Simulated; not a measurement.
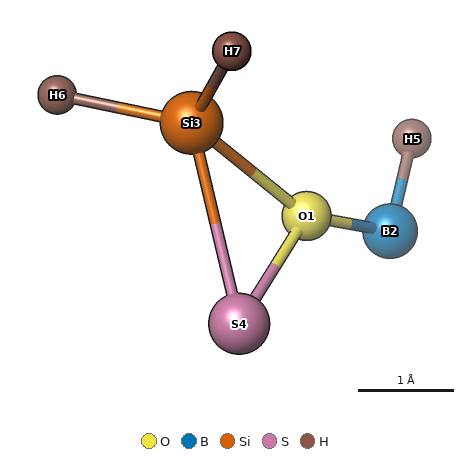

The input geometry (ball-and-stick view, seen at a tilt; atoms are numbered from 1 in the order of the input). Bond lengths as drawn: B–H 1.15 Å, B–O 1.34 Å, H–Si 1.48 Å, O–S 1.79 Å, O–Si 1.94 Å and S–Si 2.17 Å.

## Run report: BSiH$_{3}$SO, geometry relaxation (part 1 of 2)

The run: geometry relaxation of BSiH$_{3}$SO. Method and program: RKS PBE-D4/def2-SVP.

Figures and captions count atoms from 1; the log counts them from 0 in places.

## Input
```yaml
crystal:
  periodic: [false, false, false]
  atoms:
    - {symbol: O, position_ang: [-0.525122, 0.364257, -0.493162]}
    - {symbol: B, position_ang: [-1.054660, 1.489149, -0.998588]}
    - {symbol: Si, position_ang: [0.659455, -0.688442, 0.621763]}
    - {symbol: S, position_ang: [-0.854718, -1.370296, -0.781429]}
    - {symbol: H, position_ang: [-0.583334, 2.446491, -0.569813]}
    - {symbol: H, position_ang: [0.386298, -1.031907, 2.038881]}
    - {symbol: H, position_ang: [2.049903, -1.051184, 0.253144]}
basis:
  gaussian: {orbitals: def2-SVP}
hamiltonian: {xc: pbe, dispersion: d4}
relax: {f_tol: 0.03, max_steps: 250}
```

Command:
```bash
dft run in.yaml --threads 2 --pin off --events-out ev --progress --plain --max-ram 4352MiB
```

## Log
```
Functional definition: PBE
  name "PBE"
  cite "Perdew, Burke & Ernzerhof, Phys. Rev. Lett. 77, 3865 (1996) doi:10.1103/PhysRevLett.77.3865"
  parent pbe
  parameter kappa = 0.804
  parameter beta = 0.06672455060314922
  exchange = pbe_x(kappa = kappa, mu = beta*pi^2/3)
  correlation = pbe_c(beta = beta)
872 factors; their error is unknown
mean field evaluation 1: about -21453.0059 eV, gradient 4.7e1 eV
mean field evaluation 2: about -21382.6047 eV, gradient 1.6e2 eV
mean field evaluation 4: about -21452.0710 eV, gradient 5.2e1 eV
mean field evaluation 8: about -21460.6326 eV, gradient 9.0e-3 eV
mean field evaluation 16: about -21451.6865 eV, gradient 4.2e1 eV
mean field evaluation 32: about -21459.4312 eV, gradient 1.2e-3 eV
mean field -21460.57349328 eV, -788.6615293787 hartree, gradient 2.4e-5 eV, S^2 0.000000; 4 other end points of the search recorded, 0 dependent functions left out
the calculation of the forces begins
reference -21460.57352543 eV, -788.6615305602 hartree; 23, 23 occupied and 56, 56 virtual orbitals, 872 factors
relax step   1: F+E_penalty+E_count = -21460.74986497 eV  Δ(F+E_penalty+E_count) = +0.000e0 eV  max|allowed force component| = 1.684e0 eV/Å  Δτ_max = 0.0000 Å  (154 SCF iters, accepted)
these checks for a lower state are left out or cut short: starts, cluster_reference, orbital_swaps, neighbouring_geometries, increment
872 factors; their error is unknown
mean field -21460.87872610 eV, -788.6727464781 hartree, gradient 2.1e-5 eV, S^2 0.000000; 1 other end points of the search recorded, 0 dependent functions left out
[... from here on the field's lines of each further geometry are left out, up to the last ...]
relax step   2: F+E_penalty+E_count = -21461.05504567 eV  Δ(F+E_penalty+E_count) = -3.052e-1 eV  max|allowed force component| = 1.112e0 eV/Å  Δτ_max = 0.1463 Å  (82 SCF iters, accepted)
relax step   3: F+E_penalty+E_count = -21461.41429456 eV  Δ(F+E_penalty+E_count) = -3.592e-1 eV  max|allowed force component| = 1.303e0 eV/Å  Δτ_max = 0.1943 Å  (78 SCF iters, accepted)
relax step   4: F+E_penalty+E_count = -21461.70109616 eV  Δ(F+E_penalty+E_count) = -2.868e-1 eV  max|allowed force component| = 1.369e0 eV/Å  Δτ_max = 0.1952 Å  (88 SCF iters, accepted)
relax step   5: F+E_penalty+E_count = -21462.03963375 eV  Δ(F+E_penalty+E_count) = -3.385e-1 eV  max|allowed force component| = 1.493e0 eV/Å  Δτ_max = 0.1940 Å  (73 SCF iters, accepted)
relax step   6: F+E_penalty+E_count = -21462.54465526 eV  Δ(F+E_penalty+E_count) = -5.050e-1 eV  max|allowed force component| = 2.424e0 eV/Å  Δτ_max = 0.1996 Å  (49 SCF iters, accepted)
relax step   7: F+E_penalty+E_count = -21463.10845271 eV  Δ(F+E_penalty+E_count) = -5.638e-1 eV  max|allowed force component| = 2.321e0 eV/Å  Δτ_max = 0.1949 Å  (36 SCF iters, accepted)
relax step   8: F+E_penalty+E_count = -21464.06377470 eV  Δ(F+E_penalty+E_count) = -9.553e-1 eV  max|allowed force component| = 1.310e0 eV/Å  Δτ_max = 0.1948 Å  (35 SCF iters, accepted)
relax step   9: F+E_penalty+E_count = -21464.82298310 eV  Δ(F+E_penalty+E_count) = -7.592e-1 eV  max|allowed force component| = 1.530e0 eV/Å  Δτ_max = 0.1919 Å  (34 SCF iters, accepted)
relax step  10: F+E_penalty+E_count = -21465.34679697 eV  Δ(F+E_penalty+E_count) = -5.238e-1 eV  max|allowed force component| = 1.322e0 eV/Å  Δτ_max = 0.1952 Å  (35 SCF iters, accepted)
relax step  11: F+E_penalty+E_count = -21465.66146274 eV  Δ(F+E_penalty+E_count) = -3.147e-1 eV  max|allowed force component| = 8.629e-1 eV/Å  Δτ_max = 0.1987 Å  (29 SCF iters, accepted)
relax step  12: F+E_penalty+E_count = -21465.75981004 eV  Δ(F+E_penalty+E_count) = -9.835e-2 eV  max|allowed force component| = 5.700e-1 eV/Å  Δτ_max = 0.1927 Å  (29 SCF iters, accepted)
relax step  13: F+E_penalty+E_count = -21465.76684315 eV  Δ(F+E_penalty+E_count) = -7.033e-3 eV  max|allowed force component| = 1.300e0 eV/Å  Δτ_max = 0.0712 Å  (28 SCF iters, accepted)
relax step  14: F+E_penalty+E_count = -21465.80808105 eV  Δ(F+E_penalty+E_count) = -4.124e-2 eV  max|allowed force component| = 6.475e-2 eV/Å  Δτ_max = 0.1120 Å  (27 SCF iters, accepted)
relax step  15: F+E_penalty+E_count = -21465.81652492 eV  Δ(F+E_penalty+E_count) = -8.444e-3 eV  max|allowed force component| = 2.145e-1 eV/Å  Δτ_max = 0.0894 Å  (29 SCF iters, accepted)
relax step  16: F+E_penalty+E_count = -21465.82679728 eV  Δ(F+E_penalty+E_count) = -1.027e-2 eV  max|allowed force component| = 7.823e-1 eV/Å  Δτ_max = 0.1967 Å  (32 SCF iters, accepted)
relax step  17: F+E_penalty+E_count = -21465.83527797 eV  Δ(F+E_penalty+E_count) = -8.481e-3 eV  max|allowed force component| = 7.856e-1 eV/Å  Δτ_max = 0.1466 Å  (27 SCF iters, accepted)
relax step  18: F+E_penalty+E_count = -21465.85315256 eV  Δ(F+E_penalty+E_count) = -1.787e-2 eV  max|allowed force component| = 7.249e-1 eV/Å  Δτ_max = 0.1542 Å  (28 SCF iters, accepted)
relax step  19: F+E_penalty+E_count = -21465.87463232 eV  Δ(F+E_penalty+E_count) = -2.148e-2 eV  max|allowed force component| = 2.478e-1 eV/Å  Δτ_max = 0.1072 Å  (29 SCF iters, accepted)
relax step  20: F+E_penalty+E_count = -21465.90499843 eV  Δ(F+E_penalty+E_count) = -3.037e-2 eV  max|allowed force component| = 3.493e-1 eV/Å  Δτ_max = 0.1950 Å  (32 SCF iters, accepted)
relax step  21: F+E_penalty+E_count = -21465.92457642 eV  Δ(F+E_penalty+E_count) = -1.958e-2 eV  max|allowed force component| = 3.921e-1 eV/Å  Δτ_max = 0.1933 Å  (27 SCF iters, accepted)
relax step  22: F+E_penalty+E_count = -21466.00007667 eV  Δ(F+E_penalty+E_count) = -7.550e-2 eV  max|allowed force component| = 3.575e-1 eV/Å  Δτ_max = 0.1920 Å  (28 SCF iters, accepted)
relax step  23: F+E_penalty+E_count = -21466.08408828 eV  Δ(F+E_penalty+E_count) = -8.401e-2 eV  max|allowed force component| = 1.985e-1 eV/Å  Δτ_max = 0.1951 Å  (27 SCF iters, accepted)
relax step  24: F+E_penalty+E_count = -21466.16808471 eV  Δ(F+E_penalty+E_count) = -8.400e-2 eV  max|allowed force component| = 1.648e-1 eV/Å  Δτ_max = 0.1951 Å  (29 SCF iters, accepted)
relax step  25: F+E_penalty+E_count = -21466.22578091 eV  Δ(F+E_penalty+E_count) = -5.770e-2 eV  max|allowed force component| = 7.908e-2 eV/Å  Δτ_max = 0.1947 Å  (34 SCF iters, accepted)
the calculation of the forces begins
reference -21466.06365269 eV, -788.8632890159 hartree; 23, 23 occupied and 56, 56 virtual orbitals, 872 factors
relax step  26: F+E_penalty+E_count = -21466.22932661 eV  Δ(F+E_penalty+E_count) = -3.546e-3 eV  max|allowed force component| = 2.405e-2 eV/Å  Δτ_max = 0.0515 Å  (28 SCF iters, accepted)
```

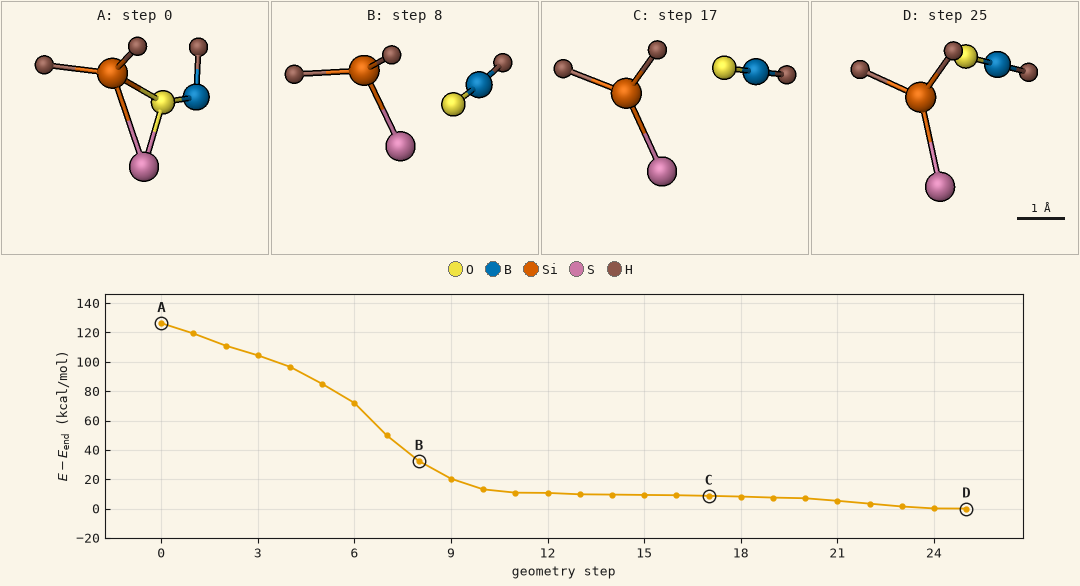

Frames of the relaxation (ball-and-stick view, seen at a tilt) above the curves, on which the letters mark them (the first geometry is step 0 here and step 1 in the log).

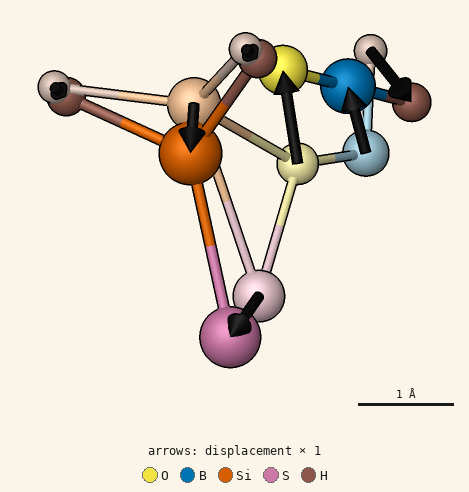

Start (faint) and end (solid) with the displacements as black arrows, at true length (ball-and-stick view, seen at a tilt). The two geometries are laid on each other by the best rigid fit. The energy falls by 126.4 kcal/mol in 25 geometry steps. The largest force component goes from 1.7 to 0.024 eV/Å. The largest move after the best rigid fit is that of O1, 1.00 Å. By element the largest moves are O 1.00 Å, H 0.85 Å, S 0.79 Å, B 0.73 Å, Si 0.56 Å. Among the contacts that change: O1–S4 1.789 → 3.333 Å, O1–Si3 1.938 → 2.187 Å, Si3–S4 2.174 → 1.980 Å, O1–B2 1.342 → 1.219 Å. Bonds break: O1–S4 (1.79 → 3.33 Å). Among the angles that change: O1–B2–H5 113.3° → 179.9°, S4–Si3–H6 114.6° → 124.4°, H6–Si3–H7 110.7° → 108.4°. (Atoms are counted from 1 in the order of the input.)

```
872 factors; their error is unknown
mean field -21466.06361885 eV, -788.8632877723 hartree, gradient 1.1e-5 eV, S^2 0.000000; 1 other end points of the search recorded, 0 dependent functions left out
the calculation of the forces begins
reference -21466.06365269 eV, -788.8632890159 hartree; 23, 23 occupied and 56, 56 virtual orbitals, 872 factors
Total energy: -21466.22936045 eV, -788.8693786636 hartree
Atom 0 at    -0.005990     0.956876    -0.015942 Å, force    -0.009584     0.006741    -0.008998 eV/Å
Atom 1 at    -0.710429     1.696935    -0.680151 Å, force     0.008922     0.018352     0.008112 eV/Å
Atom 2 at     0.539939    -1.093738     0.514809 Å, force    -0.016611    -0.018479    -0.015274 eV/Å
Atom 3 at    -0.630980    -2.271047    -0.563227 Å, force    -0.008317    -0.009237    -0.007647 eV/Å
Atom 4 at    -1.400023     2.417910    -1.330323 Å, force     0.007428    -0.024048     0.007178 eV/Å
Atom 5 at     0.310388    -0.764765     1.966227 Å, force    -0.002768     0.013473     0.021034 eV/Å
Atom 6 at     1.974916    -0.784102     0.179403 Å, force     0.020930     0.013199    -0.004405 eV/Å
Dipole moment:    -0.080293     1.224804    -0.088039 e Å
```

## Trajectory as extended XYZ (Å, eV, eV/Å), 26 frames, from step=1 to step=26
```
7
Properties=species:S:1:pos:R:3:forces:R:3 step=1 energy=-21460.74987
O    -0.5251    0.3643   -0.4932   -0.6422  -0.6857  -0.5908
B    -1.0547    1.4891   -0.9986   -1.4305  -0.0977  -1.3316
Si    0.6595   -0.6884    0.6218    0.9558  -0.3955   0.8947
S    -0.8547   -1.3703   -0.7814    0.0669   0.1689   0.0604
H    -0.5833    2.4465   -0.5698    0.7060   1.6837   0.6395
H     0.3863   -1.0319    2.0389   -0.1103  -0.3336   0.4669
H     2.0499   -1.0512    0.2531    0.4543  -0.3401  -0.1392
7
Properties=species:S:1:pos:R:3:forces:R:3 step=2 energy=-21461.05505
O    -0.5378    0.4052   -0.5054   -1.1118   0.3945  -1.0399
B    -1.1105    1.5216   -1.0509   -0.0487  -0.2896  -0.0423
Si    0.7104   -0.6545    0.6688    1.0359  -0.7263   0.9728
S    -0.8051   -1.3455   -0.7355   -0.0340   0.2190  -0.0340
H    -0.6556    2.5536   -0.6383    0.0466   0.5721   0.0372
H     0.4011   -1.1514    2.0647    0.0054  -0.0843   0.1074
H     2.0754   -1.1709    0.2675    0.1066  -0.0854  -0.0012
7
Properties=species:S:1:pos:R:3:forces:R:3 step=3 energy=-21461.41429
O    -0.5996    0.4792   -0.5637   -1.3029   0.8849  -1.2233
B    -1.1791    1.5919   -1.1156    1.0139  -0.8634   0.9538
Si    0.7948   -0.7305    0.7483    0.3998  -0.4287   0.3771
S    -0.7762   -1.2894   -0.7092    0.2851   0.5435   0.2597
H    -0.7592    2.6857   -0.7363   -0.3272   0.0041  -0.3049
H     0.4539   -1.2796    2.1303    0.0496  -0.0711  -0.1213
H     2.1432   -1.2992    0.3170   -0.1182  -0.0691   0.0589
7
Properties=species:S:1:pos:R:3:forces:R:3 step=4 energy=-21461.70110
O    -0.6602    0.5593   -0.6211   -1.2480   0.9767  -1.1731
B    -1.2221    1.6485   -1.1563    1.3693  -0.7252   1.2834
Si    0.8840   -0.7921    0.8321   -0.0701  -0.1097  -0.0641
S    -0.7220   -1.2186   -0.6594    0.5052   0.2738   0.4676
H    -0.8758    2.7973   -0.8461   -0.4716  -0.1849  -0.4373
H     0.4933   -1.4084    2.1664    0.0284  -0.1161  -0.1143
H     2.1806   -1.4280    0.3552   -0.1133  -0.1145   0.0378
7
Properties=species:S:1:pos:R:3:forces:R:3 step=5 energy=-21462.03963
O    -0.7167    0.6267   -0.6744   -1.3238   1.1463  -1.2456
B    -1.2301    1.6923   -1.1642    1.4925   0.5144   1.3849
Si    0.9635   -0.8206    0.9065   -0.3256  -0.1459  -0.3017
S    -0.6512   -1.1609   -0.5942    0.9198  -0.8967   0.8665
H    -0.9963    2.8987   -0.9594   -0.6323  -0.4731  -0.5839
H     0.5170   -1.5293    2.1770   -0.0021  -0.0732  -0.1280
H     2.1916   -1.5488    0.3795   -0.1286  -0.0718   0.0078
7
Properties=species:S:1:pos:R:3:forces:R:3 step=6 energy=-21462.54466
O    -0.7722    0.6827   -0.7267   -1.5165   2.4243  -1.4389
B    -1.2260    1.7556   -1.1611    1.6081   1.2230   1.4849
Si    1.0398   -0.8543    0.9779   -0.6229  -0.4095  -0.5759
S    -0.5692   -1.1268   -0.5181    1.3657  -2.2603   1.2967
H    -1.1217    2.9997   -1.0773   -0.7327  -1.0439  -0.6713
H     0.5309   -1.6398    2.1818    0.0072   0.0326  -0.1101
H     2.1962   -1.6591    0.3943   -0.1090   0.0339   0.0146
7
Properties=species:S:1:pos:R:3:forces:R:3 step=7 energy=-21463.10845
O    -0.8186    0.7496   -0.7707   -0.6386   1.4167  -0.6103
B    -1.2077    1.8380   -1.1450    0.5623   2.3200   0.4988
Si    1.0963   -0.9216    1.0313   -0.9758  -0.5807  -0.9028
S    -0.4924   -1.1168   -0.4466    1.3791  -2.3214   1.3098
H    -1.2512    3.0801   -1.1988   -0.4135  -1.1777  -0.3725
H     0.5396   -1.7259    2.1978    0.0738   0.1712   0.0056
H     2.2118   -1.7453    0.4028    0.0127   0.1719   0.0713
```

Cost: the run behind this (7 atoms in its input) took 37 s (wall time) on 2 threads of Arm Neoverse V2. The host was shared with other jobs. The program was a development build.
